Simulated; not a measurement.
Single-point calculation of AlIn$_{2}$N$_{3}$

AlIn$_{2}$N$_{3}$ (12 atoms in the cell), computed with DFT, r2SCAN, plane waves, PAW, no spin polarisation.

The structure derives from a Materials Project entry. Figures and captions count atoms from 1; the log counts them from 0 in places.

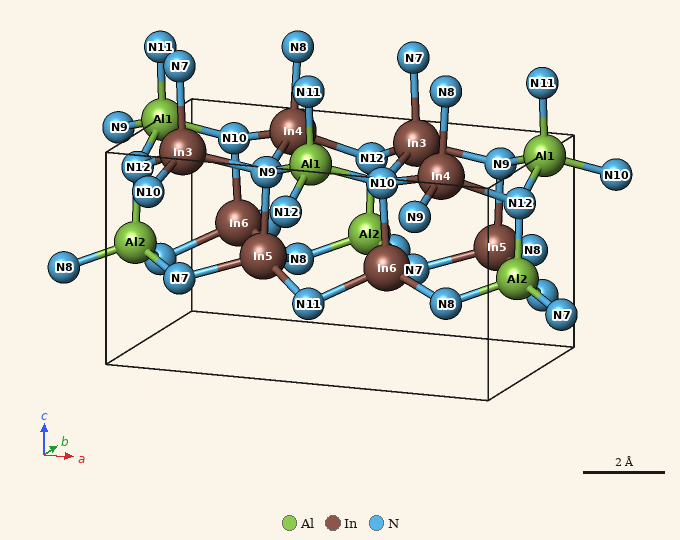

**Figure 1.** The structure (ball-and-stick view of the cell 2 times as large as that of the calculation, set on its symmetry axes, seen slightly off an axis; bonded neighbours outside the cell are drawn too; atoms are numbered from 1 in the order of the input). Near neighbours in the crystal (not all of them lie inside the picture): Al has 4 N at 1.89 to 1.91 Å; In has 4 N at 2.16 to 2.17 Å; N has 1 Al at 1.89 Å and 3 In at 2.16 to 2.17 Å; N has 2 Al at 1.90 to 1.91 Å and 2 In at 2.17 Å.

## Input file
```yaml
crystal:
  lattice:
    - [5.1034655192, -2.9367795281, 0.0]
    - [5.1034655192, 2.9367795281, 0.0]
    - [0.0, 0.0, 5.4416804912]
  atoms:
    - { symbol: Al, position: [0.3410037454, 0.6589962546, 0.9890983067] }
    - { symbol: Al, position: [0.6589962546, 0.3410037454, 0.4890983067] }
    - { symbol: In, position: [0.9881787417, 0.3355431509, 0.9867266625] }
    - { symbol: In, position: [0.6644568491, 0.0118212583, 0.9867266625] }
    - { symbol: In, position: [0.0118212583, 0.6644568491, 0.4867266625] }
    - { symbol: In, position: [0.3355431509, 0.9881787417, 0.4867266625] }
    - { symbol: "N", position: [0.9695567266, 0.3328478541, 0.3857459575] }
    - { symbol: "N", position: [0.6671521459, 0.0304432734, 0.3857459575] }
    - { symbol: "N", position: [0.0304432734, 0.6671521459, 0.8857459575] }
    - { symbol: "N", position: [0.3328478541, 0.9695567266, 0.8857459575] }
    - { symbol: "N", position: [0.3681129852, 0.6318870148, 0.3379564533] }
    - { symbol: "N", position: [0.6318870148, 0.3681129852, 0.8379564533] }
basis:
  ecutwfc: 500
kpoints:
  mp_grid: { grid: [6, 6, 6] }
hamiltonian:
  xc: r2scan
scf:
  occupations: { method: gaussian, width: 0.02 }
output:
  forces: true
  eigenvalues: true
  stress: true
accuracy: low
```

Hardware: 2 threads of Intel Xeon @ 2.50GHz (Skylake/Cascade Lake), 32 GiB of memory available, shared host.

Run as:
```bash
dft run input.yaml --threads 2 --pin off --max-ram 5120MiB --backend cpu --events-out ev --progress --plain --runs-dir out
```

## The program's output
```
settings of this run that can trade accuracy for cost: accuracy: low. Do not mix this run's numbers with those of runs without the same settings; the input reference describes each key
Engine: dft, x86_64-unknown-linux-gnu
Pseudopotentials: kind: paw
Pseudopotential: Al, paw, valence charge 3, recommended cutoff 500 eV (meta_gga), Al.paw
Pseudopotential: In, paw, valence charge 13, recommended cutoff 500 eV (meta_gga), In.paw
Pseudopotential: N, paw, valence charge 5, recommended cutoff 500 eV (meta_gga), N.paw
Functional definition: r2SCAN
  parameter k0 = 0.174
  parameter k1 = 0.065
  parameter a1 = 4.9479
  exchange = r2scan_x(k0 = k0, k1 = k1, a1 = a1)
  correlation = r2scan_c
Crystal: 12 atoms, lattice volume = 163.117 Å³
Basis set: ecut = 500 eV, 4147 PW (Γ), exchange–correlation on 135×135×120 points (27 copies of the dense FFT grid, shifted against one another)
Bands: 56, of which v1, the nominal top of the filled ones, is band 44 counted from 1 (43 counted from 0)
Symmetry: 4 space group operations
Space group: Cmc21 (ITA 36), of the structure as read, at distance tolerance 5.5e-5 Å
k-points: 52 of 216 (time reversal used)
Non-local potential: Al, projectors of the file, l = 0: 2, l = 1: 2, l = 2: 1
Non-local potential: In, projectors of the file, l = 0: 2, l = 1: 2, l = 2: 2, l = 3: 2
Non-local potential: N, projectors of the file, l = 0: 2, l = 1: 2, l = 2: 1
PAW form: soft (Blöchl's): semilocal exchange-correlation on the pseudo side does not see the compensation charge
PAW frozen core: Al, regenerated for the run's functional (the file was generated under x = pbe(κ = 0.804, μ = 0.2195149727645171), c = pbe(β = 0.06672455060314922))
PAW frozen core: In, regenerated for the run's functional (the file was generated under x = pbe(κ = 0.804, μ = 0.2195149727645171), c = pbe(β = 0.06672455060314922))
PAW frozen core: N, regenerated for the run's functional (the file was generated under x = pbe(κ = 0.804, μ = 0.2195149727645171), c = pbe(β = 0.06672455060314922))
PAW one-centre angular grid: Al, 302 points (default); XC on 160 Gauss nodes
PAW one-centre angular grid: In, 590 points (default); XC on 289 of its mesh's 2783 points in the sphere
PAW one-centre angular grid: N, 302 points (default); XC on 160 Gauss nodes
Initial density: superposition of atomic densities (neutral atoms: chi_scale 0, normalization atom), corrected by the library's trained network
Initial wavefunctions: pseudopotential atomic-orbital guess
Functional: x = r2scan, c = r2scan; τ floored in thin density (d = 2e-4 eV/Å³)
SCF iter   1: F=—  HF=-25843.917211 eV  |F-HF|=—  |Δ(HF+E_count)|=         —  Δρ=8.49e-3  dr2=7.38e-2  dr2_τ=5.73e-1  ethr=1.77e-3  ⟨swp⟩=6.9  Hψ=11888  notcnv=0  defer=47
preconditioner: auto → Resta (q_TF=auto, 2.462 Å⁻¹)  ε∞=4.0  [insulator: Δε(μ)=1.332 eV  Ē_g=15.675 eV  σ=0.020 eV  W_gap=1.00  n_scr=40 (ndim 8)  ℏωp=27.3 eV  f_vac=0.000  D(μ)=0.00/eV (n_scr^D=0)  ε∞_Penn≈4.0]
SCF iter   2: F=—  HF=-25844.156230 eV  |F-HF|=—  |Δ(HF+E_count)|=   2.39e-1  Δρ=4.96e-3  dr2=2.78e-2  dr2_τ=7.03e-4  ethr=8.38e-5  ⟨swp⟩=3.0  Hψ=6412  notcnv=0  defer=252
SCF iter   3: F=—  HF=-25844.154022 eV  |F-HF|=—  |Δ(HF+E_count)|=   2.21e-3  Δρ=1.93e-3  dr2=4.99e-3  dr2_τ=9.07e-4  ethr=3.16e-5  ⟨swp⟩=3.1  Hψ=4351  notcnv=0  defer=96
automatic band count: iteration 3 solves 53 bands in place of 56: the levels show a gap, and the empty bands left out lie too high to hold charge; the band table lists the bands solved (type scf.n_extra_bands for more)
SCF iter   4: F=—  HF=-25844.152901 eV  |F-HF|=—  |Δ(HF+E_count)|=   1.12e-3  Δρ=3.05e-4  dr2=1.23e-4  dr2_τ=4.76e-5  ethr=5.67e-6  ⟨swp⟩=2.0  Hψ=4080  notcnv=0  defer=96
SCF iter   5: F=—  HF=-25844.152954 eV  |F-HF|=—  |Δ(HF+E_count)|=   5.31e-5  Δρ=1.33e-4  dr2=2.95e-5  dr2_τ=2.97e-6  ethr=1.40e-7  ⟨swp⟩=2.0  Hψ=4066  notcnv=0  defer=96
SCF iter   6: F=—  HF=-25844.152878 eV  |F-HF|=—  |Δ(HF+E_count)|=   7.60e-5  Δρ=6.43e-5  dr2=6.55e-6  dr2_τ=1.07e-6  ethr=3.35e-8  ⟨swp⟩=2.0  Hψ=4801  notcnv=0  defer=96
SCF iter   7: F=-25844.152879 eV  HF=-25844.152879 eV  |F-HF|=8.86e-8  |Δ(HF+E_count)|=   6.98e-7  Δρ=8.90e-6  dr2=8.92e-8  dr2_τ=6.04e-9  ethr=1.14e-10  ⟨swp⟩=8.3  Hψ=12417  notcnv=0
SCF 1 converged in 7 iterations: F = -25844.152879 eV  dr2 = 8.92e-8
  greatest PAW one-centre occupation: 0.984 electrons in one spin orbital (limit 2), on the In atom at site 4 (counted from 0), in its partial waves of l = 2
```

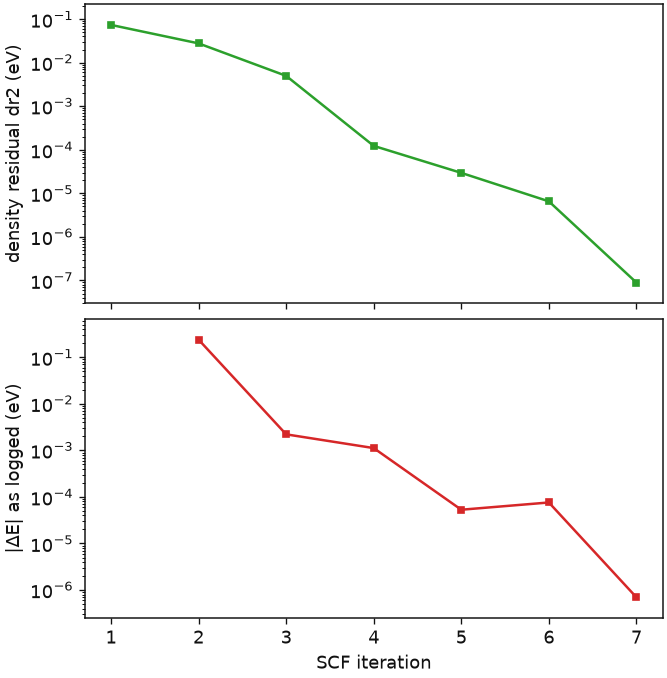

**Figure 2.** Convergence of the self-consistent field: density residual dr2 and size of the energy change against the SCF iteration. The residual falls at every step.

```
SCF converged after 7 iterations
Free energy (F): -25844.152879 eV
Harris-Foulkes:  -25844.152879 eV  (|F-HF|=8.86e-8)
Internal energy: -25844.152879 eV  (E = F + TS)
E sigma→0 (E₀):  -25844.152879 eV
Fermi energy:    9.402245 eV
--- Per-component energies (eV) ---
  E_band       = -21.973477
  E_kinetic    = 1816.419765
  E_local      = -5751.182793  (includes V_loc(G=0)·N_el)
  E_nonlocal   = 1769.498935
  E_hartree    = 2237.618012
  E_xc         = -1235.115293
  E_vxc        = -995.943891  (∫ρ·V_xc dr)
  E_paw        = -18471.419539  (= ΣΔE_a)
  E_vpaw       = -1396.820437  (= ΣTr[D̂ρ^β])
  E_aug_tail   = 0.000136  (compensation charges beyond the density's cutoff)
  E_vtau       = 60.817642  (kinetic-family band-sum trace: ∫τ·v_τ [+ j·A + Jᵃ·Aᵃ] dr)
  E_ewald      = -6213.536681
  E_core_change = 3.564580  (= ΣΔE_core)
  E_smearing   = -0.000000  (= −TS)
  E_closure    = 0.000000  (closes the sum)
  Σ components = -25844.152879   (vs F -25844.152879, Δ=0.00e0)
--- Forces (eV/Å), atoms counted from 1 ---
  atom   1  Al     0.00000000     0.00202747    -0.00169753
  atom   2  Al    -0.00000000    -0.00202747    -0.00169753
  atom   3  In     0.00046319    -0.00071832     0.00002849
  atom   4  In    -0.00046319    -0.00071832     0.00002849
  atom   5  In    -0.00046319     0.00071832     0.00002849
  atom   6  In     0.00046319     0.00071832     0.00002849
  atom   7  N     -0.00126318     0.00080939    -0.00019428
  atom   8  N      0.00126318     0.00080939    -0.00019428
  atom   9  N      0.00126318    -0.00080939    -0.00019428
  atom  10  N     -0.00126318    -0.00080939    -0.00019428
  atom  11  N      0.00000000     0.00057924     0.00160167
  atom  12  N     -0.00000000    -0.00057924     0.00160167
  max |Σ_I F_I| component: 8.55e-4 eV/Å
--- Stress (GPa, compression-positive) ---
       -0.012792       0.000000       0.000000
        0.000000      -0.001408       0.000000
        0.000000       0.000000       0.004390
  P = ⅓ Tr σ = -0.0033 GPa (-0.033 kbar)
--- Band table (eV; the first three rows and the last of 52) ---
  k-point 0: bands = ["-6.7106", "-6.5376", "-6.3290", "-6.3201", "-6.1535", "-5.9767", "-4.8452", "-4.7816", "-4.7384", "-4.7114", "-4.7049", "-4.6303", "-4.6226", "-4.5784", "-4.5764", "-4.5544", "-4.5425", "-4.5135", "-4.4669", "-4.4617", "-4.3874", "-3.4649", "-3.0915", "-2.8399", "-2.7914", "-2.7905", "3.0205", "4.0086", "4.1857", "4.3022", "4.4987", "4.8769", "4.9685", "6.1665", "6.1783", "6.4429", "6.5684", "6.6532", "6.6554", "8.0923", "8.1065", "8.6774", "8.7106", "8.7239", "10.0806", "12.8042", "14.2269", "14.5563", "15.4290", "15.5776", "16.4337", "16.5471", "16.8014"]
  k-point 1: bands = ["-6.6692", "-6.5222", "-6.3086", "-6.3010", "-6.1354", "-5.9872", "-4.8310", "-4.7746", "-4.7320", "-4.7151", "-4.7026", "-4.6256", "-4.6214", "-4.6101", "-4.5682", "-4.5538", "-4.5421", "-4.5260", "-4.4685", "-4.4461", "-4.4077", "-3.5689", "-3.0925", "-2.9400", "-2.8084", "-2.8073", "3.3344", "3.8901", "4.0127", "4.4107", "4.5291", "4.6027", "4.6892", "6.3409", "6.3605", "6.4656", "6.5544", "6.9667", "7.1123", "7.9718", "8.1701", "8.1805", "8.6609", "8.6700", "10.7015", "12.8357", "14.4538", "14.7614", "15.4322", "15.6048", "16.3665", "16.3828", "16.4081"]
  k-point 2: bands = ["-6.5774", "-6.4960", "-6.2658", "-6.2616", "-6.0920", "-6.0138", "-4.7964", "-4.7635", "-4.7387", "-4.7379", "-4.6422", "-4.6230", "-4.6165", "-4.6113", "-4.5978", "-4.5477", "-4.5328", "-4.5169", "-4.4694", "-4.4559", "-4.4352", "-3.9116", "-3.0930", "-3.0511", "-2.8425", "-2.8414", "3.5600", "3.6220", "4.2428", "4.2616", "4.3712", "4.8010", "4.8223", "5.8862", "5.8916", "6.5571", "7.1522", "7.2892", "7.6307", "7.8416", "8.2805", "8.3571", "8.5269", "8.5367", "11.6308", "12.8242", "14.9485", "15.1957", "15.4385", "15.6830", "15.7013", "15.9073", "16.1688"]
  k-point 51: bands = ["-6.5215", "-6.5215", "-6.1443", "-6.1443", "-6.0418", "-6.0418", "-4.7700", "-4.7700", "-4.6998", "-4.6998", "-4.6676", "-4.6676", "-4.6110", "-4.6110", "-4.5300", "-4.5300", "-4.4934", "-4.4934", "-4.4326", "-4.4326", "-3.8273", "-3.8273", "-3.7090", "-3.7090", "-3.1769", "-3.1769", "3.3327", "3.3327", "4.3839", "4.3839", "4.8358", "4.8358", "6.7774", "6.7774", "6.8762", "6.8762", "7.1224", "7.1224", "7.4636", "7.4636", "7.6902", "7.6902", "8.0087", "8.0087", "13.2973", "13.2973", "13.7934", "13.7934", "14.3205", "14.3205", "15.7890", "15.7890", "16.3544"]
settings of this run that can trade accuracy for cost: accuracy: low. Do not mix this run's numbers with those of runs without the same settings; the input reference describes each key
```

## Key numbers

```json
{"quantity": "outcome", "value": "converged"}
{"quantity": "space group (tolerance 0.01 Å)", "value": "Cmc2₁ (36)"}
{"quantity": "electrons treated", "value": "88"}
{"quantity": "free energy", "value": "−25844.1529 eV"}
{"quantity": "Fermi energy", "value": "9.402 eV"}
{"quantity": "gap on the k-point mesh", "value": "1.36 eV"}
{"quantity": "pressure", "value": "0.00 GPa"}
{"quantity": "largest force (length of the vector)", "value": "0.003 eV/Å"}
{"quantity": "wall time", "value": "33 s (CPU time 66 s)"}
{"quantity": "peak memory", "value": "0.88 GiB"}
```

## Remarks

Settings chosen away from the usual ones: accuracy set to low. These settings are looser than, or depart from, a standard set-up, so the numbers are not reference values for this system. The input asks for low accuracy.
